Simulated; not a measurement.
**Single-point calculation of Ta3Si**

- system: Ta3Si (slab, 4 atoms in the cell)
- method: DFT, PBE, plane waves, PAW, PAW set soft_1, no spin polarisation

The structure derives from an entry of the Crystallography Open Database. Figures and captions count atoms from 1; the log counts them from 0 in places.

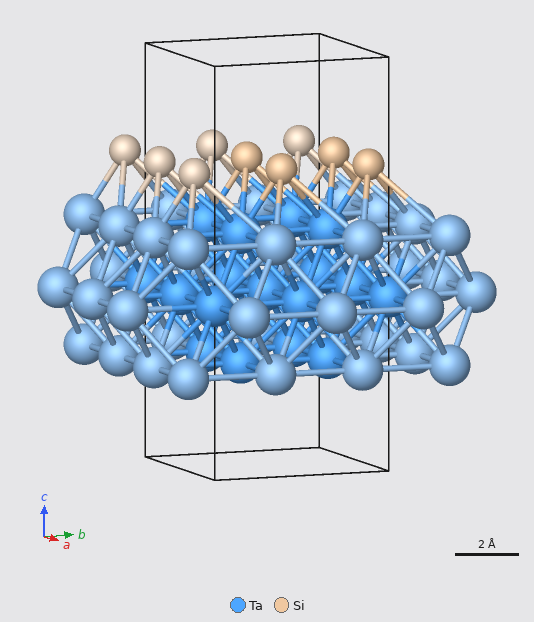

Figure 1. The structure as given in the input (ball-and-stick view of the 2 × 2 repeat of the cell, with the vacuum cut short, seen slightly off an axis; neighbours outside the cell are drawn fainter).

### Input
```yaml
crystal:
  lattice:
    - [2.9861803524, 0.0, 0.0]
    - [0.0, 2.9861803524, 0.0]
    - [0.0, 0.0, 19.6753827427]
  atoms:
    - { symbol: Ta, position: [0.5, 0.5, 0.20329973] }
    - { symbol: Ta, position: [0.0, 0.0, 0.3094166864] }
    - { symbol: Ta, position: [0.5, 0.5, 0.4155132761] }
    - { symbol: Si, position: [0.8333333333, 0.8333333333, 0.5239030227] }
  symmetry: { detect: false }
basis:
  ecutwfc: 420
kpoints:
  mp_grid: { grid: [9, 9, 1] }
hamiltonian:
  xc: pbe
  pseudopotentials: { kind: paw, paw: { folder: soft_1 } }
scf:
  occupations: { method: gaussian, width: 0.1 }
output:
  forces: true
  eigenvalues: true
efield:
  axis: 3
  dipole_correction: true
  ramp_width: 0.04
```

Run as:
```bash
dft run input.yaml --threads 1 --pin off --max-ram 3072MiB --backend cpu --events-out ev --progress --plain --runs-dir out
```

### Output
```
Engine: dft, x86_64-unknown-linux-gnu
Pseudopotentials: kind: paw
Pseudopotential: Ta, paw, valence charge 13, recommended cutoff 420 eV (normal), [file]
Pseudopotential: Si, paw, valence charge 4, recommended cutoff 420 eV (normal), [file]
Functional definition: PBE
  parameter kappa = 0.804
  parameter beta = 0.06672455060314922
  exchange = pbe_x(kappa = kappa, mu = beta*pi^2/3)
  correlation = pbe_c(beta = beta)
Crystal: 4 atoms, lattice volume = 175.451 Å³
Basis set: ecut = 420 eV, 3317 PW (Γ), exchange–correlation on 40×40×270 points (8 copies of the dense FFT grid, shifted against one another)
Bands: 26, of which v1, the nominal top of the filled ones, is band 22 counted from 1 (21 counted from 0)
Symmetry: 1 space group operations
k-points: 41 of 81 (time reversal used)
Non-local potential: Ta, projectors of the file, l = 0: 3, l = 1: 2, l = 2: 2, l = 3: 1
Non-local potential: Si, projectors of the file, l = 0: 2, l = 1: 2, l = 2: 1
PAW form: soft (Blöchl's): semilocal exchange-correlation on the pseudo side does not see the compensation charge
PAW one-centre angular grid: Ta, 590 points (default); XC on 64 Gauss nodes
PAW one-centre angular grid: Si, 110 points (default); XC on 64 Gauss nodes
Initial density: superposition of atomic densities (neutral atoms: chi_scale 0, normalization atom)
Initial wavefunctions: pseudopotential atomic-orbital guess
Functional: x = pbe(κ = 0.804, μ = 0.2195149727645171), c = pbe(β = 0.06672455060314922)
SCF iter   1: F=—  HF=-30434.422503 eV  |F-HF|=—  |Δ(HF+E_count)|=         —  Δρ=3.96e-2  dr2=3.12e1  ethr=3.10e-3  p=-0.000 e·Å  D=-1.14e-6 V/Å  ΔV_dip=0.00 eV  dr2_dipole=2.10e0  V_vac-E_F(+/−)=6.79/6.79 eV  ⟨swp⟩=8.5  Hψ=5671  notcnv=0
efield: sawtooth ramp at fractional position 0.8436 (placed from the atoms, in the widest stretch of the axis that holds none; the zero of the levels goes with the place), width 0.0400; the density the first Hamiltonian is built on has a dipole p = -0.000 e·Å; the dipole correction subtracts the counter field D = -1.14e-6 V/Å, which shifts the + side's vacuum level by +0.00 eV against the − side's; the planar-averaged density in the ramp window peaks in size at 3.0e-6 e/Å³
preconditioner: auto → LDOS  [metal: Δε(μ)=0.031 eV  Ē_g=4.119 eV  σ=0.100 eV  W_gap=0.17  n_scr=24 (ndim 8)  ℏωp=12.2 eV  f_vac=0.470  D(μ)=6.18/eV (n_scr^D=50)  β→1.0]
SCF iter   2: F=—  HF=-30432.781080 eV  |F-HF|=—  |Δ(HF+E_count)|=    1.64e0  Δρ=2.16e-2  dr2=5.73e0  ethr=3.10e-3  p=-0.142 e·Å  D=-1.46e-1 V/Å  ΔV_dip=2.88 eV  dr2_dipole=2.52e0  V_vac-E_F(+/−)=5.86/2.98 eV  ⟨swp⟩=3.9  Hψ=2698  notcnv=0
SCF iter   3: F=—  HF=-30432.428828 eV  |F-HF|=—  |Δ(HF+E_count)|=   3.52e-1  Δρ=6.03e-3  dr2=1.32e-1  ethr=3.10e-3  p=-0.047 e·Å  D=-4.81e-2 V/Å  ΔV_dip=0.95 eV  dr2_dipole=4.21e-3  V_vac-E_F(+/−)=5.71/4.76 eV  ⟨swp⟩=3.1  Hψ=2333  notcnv=0  defer=3
SCF iter   4: F=—  HF=-30432.414352 eV  |F-HF|=—  |Δ(HF+E_count)|=   1.45e-2  Δρ=2.46e-3  dr2=3.36e-2  ethr=3.08e-4  p=-0.048 e·Å  D=-4.97e-2 V/Å  ΔV_dip=0.98 eV  dr2_dipole=1.87e-2  V_vac-E_F(+/−)=5.56/4.58 eV  ⟨swp⟩=2.1  Hψ=2181  notcnv=0  defer=3
SCF iter   5: F=—  HF=-30432.413462 eV  |F-HF|=—  |Δ(HF+E_count)|=   8.90e-4  Δρ=9.16e-4  dr2=2.23e-3  ethr=7.81e-5  p=-0.043 e·Å  D=-4.43e-2 V/Å  ΔV_dip=0.87 eV  dr2_dipole=1.11e-3  V_vac-E_F(+/−)=5.47/4.60 eV  ⟨swp⟩=2.1  Hψ=1449  notcnv=0  defer=3
SCF iter   6: F=—  HF=-30432.413575 eV  |F-HF|=—  |Δ(HF+E_count)|=   1.13e-4  Δρ=2.25e-4  dr2=6.95e-5  ethr=5.19e-6  p=-0.040 e·Å  D=-4.14e-2 V/Å  ΔV_dip=0.81 eV  dr2_dipole=8.57e-6  V_vac-E_F(+/−)=5.44/4.62 eV  ⟨swp⟩=2.0  Hψ=1457  notcnv=0  defer=3
SCF iter   7: F=—  HF=-30432.413676 eV  |F-HF|=—  |Δ(HF+E_count)|=   1.01e-4  Δρ=7.52e-5  dr2=1.46e-5  ethr=1.62e-7  p=-0.039 e·Å  D=-4.03e-2 V/Å  ΔV_dip=0.79 eV  dr2_dipole=3.66e-7  V_vac-E_F(+/−)=5.42/4.63 eV  ⟨swp⟩=2.9  Hψ=2055  notcnv=0  defer=3
SCF iter   8: F=—  HF=-30432.413679 eV  |F-HF|=—  |Δ(HF+E_count)|=   3.68e-6  Δρ=2.26e-5  dr2=1.16e-6  ethr=3.39e-8  p=-0.039 e·Å  D=-3.98e-2 V/Å  ΔV_dip=0.78 eV  dr2_dipole=7.28e-8  V_vac-E_F(+/−)=5.42/4.63 eV  ⟨swp⟩=2.0  Hψ=1416  notcnv=0  defer=3
SCF iter   9: F=—  HF=-30432.413680 eV  |F-HF|=—  |Δ(HF+E_count)|=   5.22e-7  Δρ=5.24e-6  dr2=2.29e-7  ethr=2.71e-9  p=-0.039 e·Å  D=-3.97e-2 V/Å  ΔV_dip=0.78 eV  dr2_dipole=2.64e-8  V_vac-E_F(+/−)=5.42/4.63 eV  ⟨swp⟩=2.3  Hψ=1722  notcnv=0  defer=3
SCF iter  10: F=-30432.413680 eV  HF=-30432.413680 eV  |F-HF|=1.65e-9  |Δ(HF+E_count)|=   6.49e-9  Δρ=1.55e-6  dr2=5.35e-9  ethr=2.33e-10  p=-0.039 e·Å  D=-3.97e-2 V/Å  ΔV_dip=0.78 eV  dr2_dipole=1.15e-12  V_vac-E_F(+/−)=5.41/4.63 eV  ⟨swp⟩=9.0  Hψ=5126  notcnv=0
SCF 1 converged in 10 iterations: F = -30432.413680 eV  dr2 = 5.35e-9
  greatest PAW one-centre occupation: 0.999 electrons in one spin orbital (limit 2), on the Ta atom at site 1 (counted from 0), in its partial waves of l = 0
```

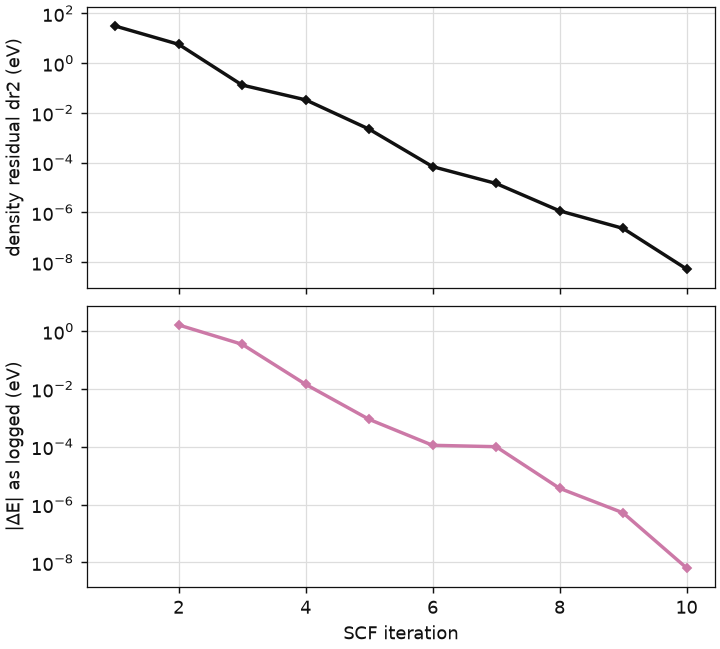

Figure 2. Convergence of the self-consistent field: density residual dr2 and size of the energy change against the SCF iteration. The residual falls at every step.

```
SCF converged after 10 iterations
Free energy (F): -30432.413680 eV
Harris-Foulkes:  -30432.413680 eV  (|F-HF|=1.65e-9)
Internal energy: -30432.391138 eV  (E = F + TS)
E sigma→0 (E₀):  -30432.402409 eV
Entropy (-TS):   -0.022542 eV (-5.635 meV/atom)
Fermi energy:    3.806113 eV
Dipole field:    D = -0.039719 V/Å  (p = -0.038512 e·Å, saw-weighted, corrected)
Work function:   Φ+ = 5.4146 eV   Φ− = 4.6330 eV
Levels:          The Fermi level and band energies are counted from a zero that moves with the ramp; work functions are not
--- Per-component energies (eV) ---
  E_band       = -911.056057
  E_kinetic    = 1207.524593
  E_local      = -26749.085161  (includes V_loc(G=0)·N_el)
  E_nonlocal   = -11.025620
  E_hartree    = 12846.083736
  E_xc         = -1013.831833
  E_vxc        = -740.042502  (∫ρ·V_xc dr)
  E_paw        = -25424.146024  (= ΣΔE_a)
  E_vpaw       = -309.444231  (= ΣTr[D̂ρ^β])
  E_aug_tail   = 0.000315  (compensation charges beyond the density's cutoff)
  E_efield     = 0.000765  (sawtooth field / dipole correction)
  E_vefield    = -1.149022  (∫n·V_field dr)
  E_ewald      = 8712.088091
  E_smearing   = -0.022542  (= −TS)
  E_closure    = 0.000000  (closes the sum)
  Σ components = -30432.413680   (vs F -30432.413680, Δ=0.00e0)
--- Forces (eV/Å), atoms counted from 1 ---
  atom   1  Ta     0.01778090     0.01778096     0.18534717
  atom   2  Ta    -0.03626754    -0.03626751    -0.83377055
  atom   3  Ta    -0.56651154    -0.56651150     0.64809282
  atom   4  Si     0.58500403     0.58500397     0.00033003
  max |Σ_I F_I| component: 5.92e-6 eV/Å
--- Band table (eV; the first three rows and the last of 41) ---
  k-point 0: bands = ["-64.2218", "-63.9543", "-63.8770", "-30.9159", "-30.5725", "-30.4246", "-30.4210", "-30.2171", "-30.2075", "-30.1319", "-30.0287", "-30.0249", "-5.5916", "-3.3183", "-1.2778", "-0.5412", "0.6791", "1.8697", "2.7672", "3.3592", "3.5131", "4.5836", "4.6006", "5.3178", "5.9551", "6.1227"]
  k-point 1: bands = ["-64.2181", "-63.9497", "-63.8751", "-30.9015", "-30.6068", "-30.4582", "-30.4129", "-30.2971", "-30.2038", "-30.1176", "-30.0763", "-30.0277", "-5.3871", "-3.0387", "-1.0257", "-0.2747", "0.8888", "2.0056", "2.7556", "3.4004", "3.5466", "4.4413", "4.6657", "4.7620", "5.4570", "5.8741"]
  k-point 2: bands = ["-64.2086", "-63.9380", "-63.8706", "-30.8765", "-30.7270", "-30.5360", "-30.4374", "-30.3876", "-30.2117", "-30.1816", "-30.1028", "-30.0322", "-4.8087", "-2.2924", "-0.4781", "0.3015", "1.4731", "2.2547", "2.7025", "3.2561", "3.5431", "3.9344", "4.3011", "4.7755", "5.2496", "5.3233"]
  k-point 40: bands = ["-64.1875", "-63.9110", "-63.8603", "-30.9704", "-30.9354", "-30.7100", "-30.5781", "-30.4004", "-30.2583", "-30.2096", "-30.1708", "-30.1088", "-2.8932", "-0.4765", "-0.0798", "0.5450", "1.5351", "2.4188", "2.5932", "3.0371", "3.3693", "3.8194", "3.9304", "4.4399", "4.6089", "5.7095"]
```

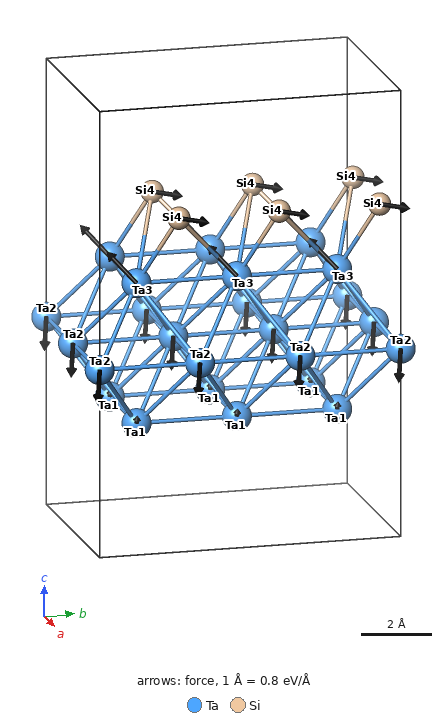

Figure 3. Forces on the atoms as black arrows (ball-and-stick view of the 2 × 3 repeat of the cell, with the vacuum cut short, seen slightly off an axis; atoms are numbered from 1 in the order of the input). The largest act on Ta3 (1.03 eV/Å); Ta2 (0.84 eV/Å); Si4 (0.83 eV/Å). The geometry is not a stationary point of this energy.

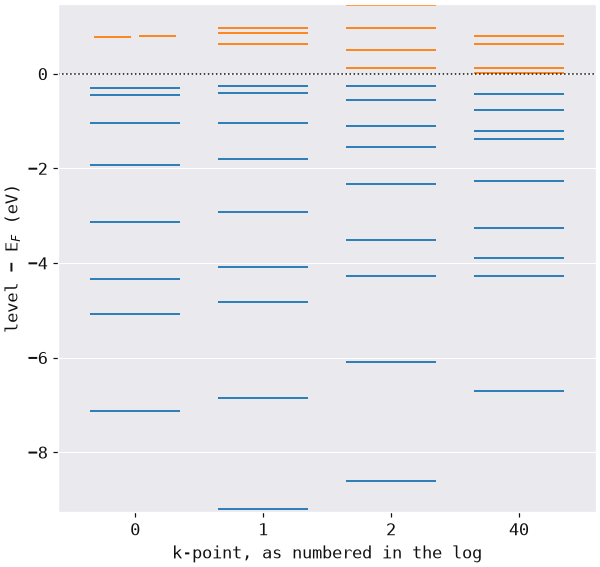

Figure 4. Kohn–Sham levels near the Fermi level (dotted) at the few k-points that the log prints; levels within 0.02 eV of each other stand side by side. The system is metallic on the full mesh.

### Summary

| quantity | value |
| --- | --- |
| outcome | converged |
| electrons treated | 43 |
| free energy | −30432.4137 eV |
| Fermi energy | 3.806 eV |
| gap on the k-point mesh | none (metallic) |
| largest force (length of the vector) | 1.030 eV/Å |
| hardware | 1 thread of Intel Xeon (Granite Rapids), 32 GiB of memory available, shared host |
| wall time | 9.4 s |
| peak memory | 0.47 GiB |

Settings chosen away from the usual ones: crystal.symmetry set to {"detect": false}. Spin–orbit coupling is left out, which matters for Ta.
